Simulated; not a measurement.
**AlAsH4 (triplet): wB97M-V, B2PLYP, RPA-PBE over vertical spin and charge gaps and displaced geometries, cc-pVDZ**

How well do these functionals follow the top wave-function level for AlAsH4 (triplet) over vertical spin and charge gaps and displaced geometries?

Program: an electronic-structure code, Gaussian basis. Level of theory: cc-pVDZ, all electrons in the functionals, frozen cores in the correlation of double hybrids and RPA. These are calculated values, not measurements.

The runs, in order: wB97M-V, B2PLYP, RPA-PBE, at charge 0, triplet; charge 0, singlet; charge 0, quintet; charge 1, doublet; charge 1, quartet; displaced geometry v1; displaced geometry v2.

25 further runs of the same task are left out: 1 for a known fault of the program, 13 that didn't finish, 11 set aside as unsound or not needed.

## 1. What is computed

The geometry is a PBE0/def2-TZVP stationary point (not a proven minimum). No spin-orbit coupling is included. The filled d shell of As may be among the frozen orbitals whatever the setting's name suggests; the logs give the count.

6 atoms, charge 0, spin multiplicity 3.

Atoms are counted from 1 here; the program's logs count them from 0.

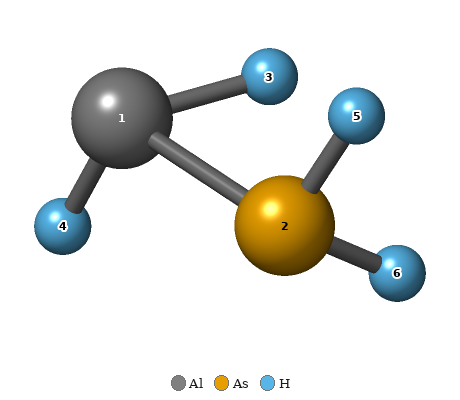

The structure; aluminium grey, arsenic amber, hydrogen blue; atoms are numbered from 1 in the order of the file.

No dispersion term is added; wB97M-V holds VV10 nonlocal correlation.

The geometry shown and the zero of energy belong to the point charge 0, triplet. The yardstick, UCCSDT(Q), and other wave-function levels (R restricted, U unrestricted, valence and pair active spaces) come from earlier runs.

## 2. wB97M-V, charge 0, triplet

File in.yaml:

```yaml
crystal:
  periodic: [false, false, false]
  atoms:
    - {symbol: Al, position_ang: [0.058135, 0.092227, 1.881599]}
    - {symbol: As, position_ang: [0.016062, -0.047512, -0.695616]}
    - {symbol: H, position_ang: [-1.091638, 1.087023, 1.230058]}
    - {symbol: H, position_ang: [-0.486338, -1.297543, 2.448035]}
    - {symbol: H, position_ang: [0.248803, 1.377499, -1.155199]}
    - {symbol: H, position_ang: [-1.420944, -0.104175, -1.185263]}
basis:
  gaussian: {orbitals: cc-pVDZ}
magnetization: {spin_polarized: true, initial_magnetization: 2}
hamiltonian: {xc: {name: wB97M-V}}
output: {forces: true, orbitals: {seedname: orbitals}}
```

Run with:

```
$ dft run in.yaml --threads 1 --pin off --events-out ev --progress --plain --max-ram 2393MiB
```

Output, shortened:

```text
Functional definition: wB97M-V
  name "wB97M-V"
  cite "Mardirossian & Head-Gordon, J. Chem. Phys. 144, 214110 (2016) doi:10.1063/1.4952647"
  cite "Becke, J. Chem. Phys. 107, 8554 (1997) doi:10.1063/1.475007"
  cite "Vydrov & Van Voorhis, J. Chem. Phys. 133, 244103 (2010) doi:10.1063/1.3521275"
  # Of w^i u^j: cxij and so on, Table III.
[...]
  gx(w, u) = 1 - cx + cx01*u + cx10*w
  gss(w, u) = css00 + css04*u^4 + css10*w + css20*w^2 + css43*w^4*u^3
  gos(w, u) = cos00 + cos10*w + (cos20 + cos21*u)*w^2 + (cos60 + cos61*u)*w^6
[...]
      + integral(e_c_pw_mod_opposite_spin*gos(b97_w_opposite, b97_u_opposite)) + vv10(b, c)
681 factors; integrals over basis functions are off by at most 1.1e-3 eV
225 factors; integrals over basis functions are off by at most 6.7e-6 eV
[...]
mean field -67495.35649370 eV, -2480.4086011475 hartree, gradient 8.3e-5 eV, S^2 2.004553; 0 other end points of the search recorded, 0 dependent functions left out
[...]
reference -67495.35653639 eV, -2480.4086027164 hartree; 26, 24 occupied and 39, 41 virtual orbitals, 681 factors
Total energy: -67495.35653639 eV, -2480.4086027164 hartree
Atom 0 at     0.058135     0.092227     1.881599 Å, force    -0.017334     0.091824     0.246301 eV/Å
Atom 1 at     0.016062    -0.047512    -0.695616 Å, force     0.001547    -0.065180    -0.288880 eV/Å
Atom 2 at    -1.091638     1.087023     1.230058 Å, force     0.006064     0.019013     0.060705 eV/Å
Atom 3 at    -0.486338    -1.297543     2.448035 Å, force    -0.003134    -0.047000    -0.018229 eV/Å
Atom 4 at     0.248803     1.377499    -1.155199 Å, force     0.002595     0.004196    -0.000720 eV/Å
Atom 5 at    -1.420944    -0.104175    -1.185263 Å, force     0.010261    -0.002853     0.000823 eV/Å
Dipole moment:     0.051803     0.083128    -0.356421 e Å
```

Wall time 15 s (1 thread of Arm Neoverse V2, shared host).

From the report: ⟨S²⟩ of the determinant 2.005 (pure triplet: 2.00).

## 3. wB97M-V, charge 0, singlet

Changes to in.yaml since step 2:

```diff
@@ -11,4 +11,4 @@
   gaussian: {orbitals: cc-pVDZ}
-magnetization: {spin_polarized: true, initial_magnetization: 2}
+magnetization: {spin_polarized: true, initial_magnetization: 0}
 hamiltonian: {xc: {name: wB97M-V}}
-output: {forces: true, orbitals: {seedname: orbitals}}
+output: {orbitals: {seedname: orbitals}}
```

Launched as before.

Output, shortened:

```text
Functional definition: wB97M-V
  name "wB97M-V"
  cite "Mardirossian & Head-Gordon, J. Chem. Phys. 144, 214110 (2016) doi:10.1063/1.4952647"
  cite "Becke, J. Chem. Phys. 107, 8554 (1997) doi:10.1063/1.475007"
  cite "Vydrov & Van Voorhis, J. Chem. Phys. 133, 244103 (2010) doi:10.1063/1.3521275"
  # Of w^i u^j: cxij and so on, Table III.
[...]
  gx(w, u) = 1 - cx + cx01*u + cx10*w
  gss(w, u) = css00 + css04*u^4 + css10*w + css20*w^2 + css43*w^4*u^3
  gos(w, u) = cos00 + cos10*w + (cos20 + cos21*u)*w^2 + (cos60 + cos61*u)*w^6
[...]
      + integral(e_c_pw_mod_opposite_spin*gos(b97_w_opposite, b97_u_opposite)) + vv10(b, c)
681 factors; integrals over basis functions are off by at most 1.1e-3 eV
225 factors; integrals over basis functions are off by at most 6.7e-6 eV
[...]
mean field -67495.27638757 eV, -2480.4056573015 hartree, gradient 1.3e-5 eV, S^2 0.996125; 5 other end points of the search recorded, 0 dependent functions left out
reference -67495.27643032 eV, -2480.4056588728 hartree; 25, 25 occupied and 40, 40 virtual orbitals, 681 factors
Total energy: -67495.27643032 eV, -2480.4056588728 hartree
```

Run time: 53 s. Hardware: 1 thread of Arm Neoverse V2, shared host.

From the report: ⟨S²⟩ of the determinant 0.996 (pure singlet: 0.00). The determinant is far from a pure spin state, so its energy mixes those of several spin states (harmless only where they are near-degenerate, as at dissociation).

From charge 0, triplet: +1.8 kcal/mol.

## 4. wB97M-V, charge 0, quintet

Changes to in.yaml since step 3:

```diff
@@ -11,4 +11,4 @@
   gaussian: {orbitals: cc-pVDZ}
-magnetization: {spin_polarized: true, initial_magnetization: 0}
+magnetization: {spin_polarized: true, initial_magnetization: 4}
 hamiltonian: {xc: {name: wB97M-V}}
-output: {orbitals: {seedname: orbitals}}
+output: {forces: true, orbitals: {seedname: orbitals}}
```

Launched as before.

Output, shortened:

```text
Functional definition: wB97M-V
  name "wB97M-V"
  cite "Mardirossian & Head-Gordon, J. Chem. Phys. 144, 214110 (2016) doi:10.1063/1.4952647"
  cite "Becke, J. Chem. Phys. 107, 8554 (1997) doi:10.1063/1.475007"
  cite "Vydrov & Van Voorhis, J. Chem. Phys. 133, 244103 (2010) doi:10.1063/1.3521275"
  # Of w^i u^j: cxij and so on, Table III.
[...]
  gx(w, u) = 1 - cx + cx01*u + cx10*w
  gss(w, u) = css00 + css04*u^4 + css10*w + css20*w^2 + css43*w^4*u^3
  gos(w, u) = cos00 + cos10*w + (cos20 + cos21*u)*w^2 + (cos60 + cos61*u)*w^6
[...]
      + integral(e_c_pw_mod_opposite_spin*gos(b97_w_opposite, b97_u_opposite)) + vv10(b, c)
681 factors; integrals over basis functions are off by at most 1.1e-3 eV
225 factors; integrals over basis functions are off by at most 6.7e-6 eV
[...]
mean field -67488.65495165 eV, -2480.1623240197 hartree, gradient 5.7e-7 eV, S^2 6.006098; 6 other end points of the search recorded, 0 dependent functions left out
[...]
reference -67488.65499397 eV, -2480.1623255750 hartree; 27, 23 occupied and 38, 42 virtual orbitals, 681 factors
Total energy: -67488.65499397 eV, -2480.1623255750 hartree
Atom 0 at     0.058135     0.092227     1.881599 Å, force     0.422318     0.264597     1.141353 eV/Å
Atom 1 at     0.016062    -0.047512    -0.695616 Å, force     1.323272    -1.771319     0.858426 eV/Å
Atom 2 at    -1.091638     1.087023     1.230058 Å, force    -0.065174     0.025742    -0.275207 eV/Å
Atom 3 at    -0.486338    -1.297543     2.448035 Å, force    -0.035127    -0.278360    -0.067430 eV/Å
Atom 4 at     0.248803     1.377499    -1.155199 Å, force     0.332316     1.808842    -0.658777 eV/Å
Atom 5 at    -1.420944    -0.104175    -1.185263 Å, force    -1.977604    -0.049502    -0.998364 eV/Å
Dipole moment:     0.066680     0.037613    -0.227755 e Å
```

Run time: 43 s. Hardware: 1 thread of Arm Neoverse V2, shared host.

From the report: ⟨S²⟩ of the determinant 6.006 (pure quintet: 6.00).

From charge 0, triplet: +154.5 kcal/mol.

## 5. wB97M-V, charge 1, doublet

Changes to in.yaml since step 4:

```diff
@@ -11,4 +11,5 @@
   gaussian: {orbitals: cc-pVDZ}
-magnetization: {spin_polarized: true, initial_magnetization: 4}
+total_charge: 1
+magnetization: {spin_polarized: true, initial_magnetization: 1}
 hamiltonian: {xc: {name: wB97M-V}}
-output: {forces: true, orbitals: {seedname: orbitals}}
+output: {orbitals: {seedname: orbitals}}
```

Launched as before.

Output, shortened:

```text
Functional definition: wB97M-V
  name "wB97M-V"
  cite "Mardirossian & Head-Gordon, J. Chem. Phys. 144, 214110 (2016) doi:10.1063/1.4952647"
  cite "Becke, J. Chem. Phys. 107, 8554 (1997) doi:10.1063/1.475007"
  cite "Vydrov & Van Voorhis, J. Chem. Phys. 133, 244103 (2010) doi:10.1063/1.3521275"
  # Of w^i u^j: cxij and so on, Table III.
[...]
  gx(w, u) = 1 - cx + cx01*u + cx10*w
  gss(w, u) = css00 + css04*u^4 + css10*w + css20*w^2 + css43*w^4*u^3
  gos(w, u) = cos00 + cos10*w + (cos20 + cos21*u)*w^2 + (cos60 + cos61*u)*w^6
[...]
      + integral(e_c_pw_mod_opposite_spin*gos(b97_w_opposite, b97_u_opposite)) + vv10(b, c)
681 factors; integrals over basis functions are off by at most 1.1e-3 eV
225 factors; integrals over basis functions are off by at most 6.7e-6 eV
[...]
mean field -67488.14052108 eV, -2480.1434190451 hartree, gradient 4.3e-5 eV, S^2 0.754064; 2 other end points of the search recorded, 0 dependent functions left out
reference -67488.14056623 eV, -2480.1434207043 hartree; 25, 24 occupied and 40, 41 virtual orbitals, 681 factors
Total energy: -67488.14056623 eV, -2480.1434207043 hartree
```

Run time: 16 s. Hardware: 1 thread of Arm Neoverse V2, shared host.

From the report: ⟨S²⟩ of the determinant 0.754 (pure doublet: 0.75).

From charge 0, triplet: +166.4 kcal/mol.

## 6. wB97M-V, charge 1, quartet

Changes to in.yaml since step 5:

```diff
@@ -12,3 +12,3 @@
 total_charge: 1
-magnetization: {spin_polarized: true, initial_magnetization: 1}
+magnetization: {spin_polarized: true, initial_magnetization: 3}
 hamiltonian: {xc: {name: wB97M-V}}
```

The command is unchanged.

Output, shortened:

```text
Functional definition: wB97M-V
  name "wB97M-V"
  cite "Mardirossian & Head-Gordon, J. Chem. Phys. 144, 214110 (2016) doi:10.1063/1.4952647"
  cite "Becke, J. Chem. Phys. 107, 8554 (1997) doi:10.1063/1.475007"
  cite "Vydrov & Van Voorhis, J. Chem. Phys. 133, 244103 (2010) doi:10.1063/1.3521275"
  # Of w^i u^j: cxij and so on, Table III.
[...]
  gx(w, u) = 1 - cx + cx01*u + cx10*w
  gss(w, u) = css00 + css04*u^4 + css10*w + css20*w^2 + css43*w^4*u^3
  gos(w, u) = cos00 + cos10*w + (cos20 + cos21*u)*w^2 + (cos60 + cos61*u)*w^6
[...]
      + integral(e_c_pw_mod_opposite_spin*gos(b97_w_opposite, b97_u_opposite)) + vv10(b, c)
681 factors; integrals over basis functions are off by at most 1.1e-3 eV
225 factors; integrals over basis functions are off by at most 6.7e-6 eV
[...]
mean field -67484.86527346 eV, -2480.0230559152 hartree, gradient 1.8e-5 eV, S^2 3.764030; 2 other end points of the search recorded, 0 dependent functions left out
reference -67484.86531598 eV, -2480.0230574776 hartree; 26, 23 occupied and 39, 42 virtual orbitals, 681 factors
Total energy: -67484.86531598 eV, -2480.0230574776 hartree
```

Wall time 18 s (1 thread of Arm Neoverse V2, shared host).

From the report: ⟨S²⟩ of the determinant 3.764 (pure quartet: 3.75).

From charge 0, triplet: +241.9 kcal/mol.

## 7. wB97M-V, displaced geometry v1

File in.yaml:

```yaml
crystal:
  periodic: [false, false, false]
  atoms:
    - {symbol: Al, position_ang: [0.060064, 0.103610, 1.891308]}
    - {symbol: As, position_ang: [0.017158, -0.052272, -0.697060]}
    - {symbol: H, position_ang: [-1.042578, 1.141573, 1.186001]}
    - {symbol: H, position_ang: [-0.540055, -1.305807, 2.433780]}
    - {symbol: H, position_ang: [0.152702, 1.385414, -1.220943]}
    - {symbol: H, position_ang: [-1.453334, -0.109278, -1.213823]}
basis:
  gaussian: {orbitals: cc-pVDZ}
magnetization: {spin_polarized: true, initial_magnetization: 2}
hamiltonian: {xc: {name: wB97M-V}}
output: {orbitals: {seedname: orbitals}}
```

The command is unchanged.

Output, shortened:

```text
Functional definition: wB97M-V
  name "wB97M-V"
  cite "Mardirossian & Head-Gordon, J. Chem. Phys. 144, 214110 (2016) doi:10.1063/1.4952647"
  cite "Becke, J. Chem. Phys. 107, 8554 (1997) doi:10.1063/1.475007"
  cite "Vydrov & Van Voorhis, J. Chem. Phys. 133, 244103 (2010) doi:10.1063/1.3521275"
  # Of w^i u^j: cxij and so on, Table III.
[...]
  gx(w, u) = 1 - cx + cx01*u + cx10*w
  gss(w, u) = css00 + css04*u^4 + css10*w + css20*w^2 + css43*w^4*u^3
  gos(w, u) = cos00 + cos10*w + (cos20 + cos21*u)*w^2 + (cos60 + cos61*u)*w^6
[...]
      + integral(e_c_pw_mod_opposite_spin*gos(b97_w_opposite, b97_u_opposite)) + vv10(b, c)
682 factors; integrals over basis functions are off by at most 9.8e-4 eV
225 factors; integrals over basis functions are off by at most 6.8e-6 eV
[...]
mean field -67495.32091359 eV, -2480.4072936028 hartree, gradient 8.0e-5 eV, S^2 2.004593; 0 other end points of the search recorded, 0 dependent functions left out
reference -67495.32095623 eV, -2480.4072951697 hartree; 26, 24 occupied and 39, 41 virtual orbitals, 682 factors
Total energy: -67495.32095623 eV, -2480.4072951697 hartree
```

It took 13 s on 1 thread of Arm Neoverse V2, shared host.

From the report: ⟨S²⟩ of the determinant 2.005 (pure triplet: 2.00).

From charge 0, triplet: +0.8 kcal/mol.

## 8. wB97M-V, displaced geometry v2

File in.yaml:

```yaml
crystal:
  periodic: [false, false, false]
  atoms:
    - {symbol: Al, position_ang: [0.176418, 0.088969, 1.874527]}
    - {symbol: As, position_ang: [-0.030529, -0.042396, -0.691095]}
    - {symbol: H, position_ang: [-1.061609, 1.059715, 1.226399]}
    - {symbol: H, position_ang: [-0.373200, -1.380121, 2.462590]}
    - {symbol: H, position_ang: [0.258882, 1.275788, -1.243527]}
    - {symbol: H, position_ang: [-1.277335, -0.185623, -1.254625]}
basis:
  gaussian: {orbitals: cc-pVDZ}
magnetization: {spin_polarized: true, initial_magnetization: 2}
hamiltonian: {xc: {name: wB97M-V}}
output: {orbitals: {seedname: orbitals}}
```

Same command.

Output, shortened:

```text
Functional definition: wB97M-V
  name "wB97M-V"
  cite "Mardirossian & Head-Gordon, J. Chem. Phys. 144, 214110 (2016) doi:10.1063/1.4952647"
  cite "Becke, J. Chem. Phys. 107, 8554 (1997) doi:10.1063/1.475007"
  cite "Vydrov & Van Voorhis, J. Chem. Phys. 133, 244103 (2010) doi:10.1063/1.3521275"
  # Of w^i u^j: cxij and so on, Table III.
[...]
  gx(w, u) = 1 - cx + cx01*u + cx10*w
  gss(w, u) = css00 + css04*u^4 + css10*w + css20*w^2 + css43*w^4*u^3
  gos(w, u) = cos00 + cos10*w + (cos20 + cos21*u)*w^2 + (cos60 + cos61*u)*w^6
[...]
      + integral(e_c_pw_mod_opposite_spin*gos(b97_w_opposite, b97_u_opposite)) + vv10(b, c)
680 factors; integrals over basis functions are off by at most 1.1e-3 eV
225 factors; integrals over basis functions are off by at most 9.2e-6 eV
[...]
mean field -67495.00738163 eV, -2480.3957715159 hartree, gradient 8.9e-6 eV, S^2 2.004529; 0 other end points of the search recorded, 0 dependent functions left out
reference -67495.00742408 eV, -2480.3957730756 hartree; 26, 24 occupied and 39, 41 virtual orbitals, 680 factors
Total energy: -67495.00742408 eV, -2480.3957730756 hartree
```

Run time: 13 s. Hardware: 1 thread of Arm Neoverse V2, shared host.

From the report: ⟨S²⟩ of the determinant 2.005 (pure triplet: 2.00).

From charge 0, triplet: +8.1 kcal/mol.

## 9. B2PLYP, charge 0, triplet

File in.yaml:

```yaml
crystal:
  periodic: [false, false, false]
  atoms:
    - {symbol: Al, position_ang: [0.058135, 0.092227, 1.881599]}
    - {symbol: As, position_ang: [0.016062, -0.047512, -0.695616]}
    - {symbol: H, position_ang: [-1.091638, 1.087023, 1.230058]}
    - {symbol: H, position_ang: [-0.486338, -1.297543, 2.448035]}
    - {symbol: H, position_ang: [0.248803, 1.377499, -1.155199]}
    - {symbol: H, position_ang: [-1.420944, -0.104175, -1.185263]}
basis:
  gaussian: {orbitals: cc-pVDZ}
magnetization: {spin_polarized: true, initial_magnetization: 2}
hamiltonian: {xc: {name: B2PLYP}}
correlation: {electrons: outside_noble_gas}
```

Same command.

Output, shortened:

```text
Functional definition: B2PLYP
  name "B2PLYP"
  cite "Grimme, J. Chem. Phys. 124, 034108 (2006) doi:10.1063/1.2148954"
  cite "Becke, Phys. Rev. A 38, 3098 (1988) doi:10.1103/PhysRevA.38.3098"
  cite "Lee, Yang & Parr, Phys. Rev. B 37, 785 (1988) doi:10.1103/PhysRevB.37.785"
[...]
681 factors; integrals over basis functions are off by at most 1.1e-3 eV
[...]
mean field -67483.23137582 eV, -2479.9630112844 hartree, gradient 5.5e-6 eV, S^2 2.009270; 0 other end points of the search recorded, 0 dependent functions left out
19 core orbitals not correlated: weight in the atoms' cores, before any rotation towards them, 1.000 or more for the frozen orbitals, at most 0.000 for the correlated occupied ones
reference -67483.23152238 eV, -2479.9630166702 hartree; 7, 5 occupied and 39, 41 virtual orbitals, 681 factors
second order -5.77516184 eV of doubles, -0.00000000 eV of singles
Total energy: -67484.79081607 eV, -2480.0203196566 hartree
```

Wall time 3.2 s (1 thread of Arm Neoverse V2, shared host).

From the report: ⟨S²⟩ of the determinant 2.009 (pure triplet: 2.00).

## 10. B2PLYP, charge 0, singlet

Changes to in.yaml since step 9:

```diff
@@ -11,3 +11,3 @@
   gaussian: {orbitals: cc-pVDZ}
-magnetization: {spin_polarized: true, initial_magnetization: 2}
+magnetization: {spin_polarized: true, initial_magnetization: 0}
 hamiltonian: {xc: {name: B2PLYP}}
```

Launched as before.

Output, shortened:

```text
Functional definition: B2PLYP
  name "B2PLYP"
  cite "Grimme, J. Chem. Phys. 124, 034108 (2006) doi:10.1063/1.2148954"
  cite "Becke, Phys. Rev. A 38, 3098 (1988) doi:10.1103/PhysRevA.38.3098"
  cite "Lee, Yang & Parr, Phys. Rev. B 37, 785 (1988) doi:10.1103/PhysRevB.37.785"
[...]
681 factors; integrals over basis functions are off by at most 1.1e-3 eV
[...]
mean field -67483.15329778 eV, -2479.9601419691 hartree, gradient 2.9e-6 eV, S^2 1.009985; 6 other end points of the search recorded, 0 dependent functions left out
19 core orbitals not correlated: weight in the atoms' cores, before any rotation towards them, 1.000 or more for the frozen orbitals, at most 0.000 for the correlated occupied ones
reference -67483.15344389 eV, -2479.9601473385 hartree; 6, 6 occupied and 40, 40 virtual orbitals, 681 factors
second order -5.75774884 eV of doubles, -0.00000000 eV of singles
Total energy: -67484.70803607 eV, -2480.0172775476 hartree
```

Run time: 11 s. Hardware: 1 thread of Arm Neoverse V2, shared host.

From the report: ⟨S²⟩ of the determinant 1.010 (pure singlet: 0.00). The determinant is far from a pure spin state, so its energy mixes those of several spin states (harmless only where they are near-degenerate, as at dissociation).

From charge 0, triplet: +1.9 kcal/mol.

## 11. B2PLYP, charge 0, quintet

Changes to in.yaml since step 10:

```diff
@@ -11,3 +11,3 @@
   gaussian: {orbitals: cc-pVDZ}
-magnetization: {spin_polarized: true, initial_magnetization: 0}
+magnetization: {spin_polarized: true, initial_magnetization: 4}
 hamiltonian: {xc: {name: B2PLYP}}
```

The command is unchanged.

Output, shortened:

```text
Functional definition: B2PLYP
  name "B2PLYP"
  cite "Grimme, J. Chem. Phys. 124, 034108 (2006) doi:10.1063/1.2148954"
  cite "Becke, Phys. Rev. A 38, 3098 (1988) doi:10.1103/PhysRevA.38.3098"
  cite "Lee, Yang & Parr, Phys. Rev. B 37, 785 (1988) doi:10.1103/PhysRevB.37.785"
[...]
681 factors; integrals over basis functions are off by at most 1.1e-3 eV
[...]
mean field -67476.98528838 eV, -2479.7334718046 hartree, gradient 2.0e-6 eV, S^2 6.028018; 12 other end points of the search recorded, 0 dependent functions left out
19 core orbitals not correlated: weight in the atoms' cores, before any rotation towards them, 1.000 or more for the frozen orbitals, at most 0.000 for the correlated occupied ones
reference -67476.98543737 eV, -2479.7334772800 hartree; 8, 4 occupied and 38, 42 virtual orbitals, 681 factors
second order -5.50134473 eV of doubles, -0.00000000 eV of singles
Total energy: -67478.47080045 eV, -2479.7880633662 hartree
```

Wall time 16 s (1 thread of Arm Neoverse V2, shared host).

From the report: ⟨S²⟩ of the determinant 6.028 (pure quintet: 6.00).

From charge 0, triplet: +145.7 kcal/mol.

## 12. B2PLYP, charge 1, doublet

Changes to in.yaml since step 11:

```diff
@@ -11,3 +11,4 @@
   gaussian: {orbitals: cc-pVDZ}
-magnetization: {spin_polarized: true, initial_magnetization: 4}
+total_charge: 1
+magnetization: {spin_polarized: true, initial_magnetization: 1}
 hamiltonian: {xc: {name: B2PLYP}}
```

Same command.

Output, shortened:

```text
Functional definition: B2PLYP
  name "B2PLYP"
  cite "Grimme, J. Chem. Phys. 124, 034108 (2006) doi:10.1063/1.2148954"
  cite "Becke, Phys. Rev. A 38, 3098 (1988) doi:10.1103/PhysRevA.38.3098"
  cite "Lee, Yang & Parr, Phys. Rev. B 37, 785 (1988) doi:10.1103/PhysRevB.37.785"
[...]
681 factors; integrals over basis functions are off by at most 1.1e-3 eV
[...]
mean field -67475.97347907 eV, -2479.6962884984 hartree, gradient 7.5e-6 eV, S^2 0.758466; 2 other end points of the search recorded, 0 dependent functions left out
19 core orbitals not correlated: weight in the atoms' cores, before any rotation towards them, 1.000 or more for the frozen orbitals, at most 0.000 for the correlated occupied ones
reference -67475.97362593 eV, -2479.6962938954 hartree; 6, 5 occupied and 40, 41 virtual orbitals, 681 factors
second order -5.58367004 eV of doubles, -0.00000000 eV of singles
Total energy: -67477.48121685 eV, -2479.7516968396 hartree
```

It took 4.4 s on 1 thread of Arm Neoverse V2, shared host.

From the report: ⟨S²⟩ of the determinant 0.758 (pure doublet: 0.75).

From charge 0, triplet: +168.6 kcal/mol.

[end of part 1 of 2]
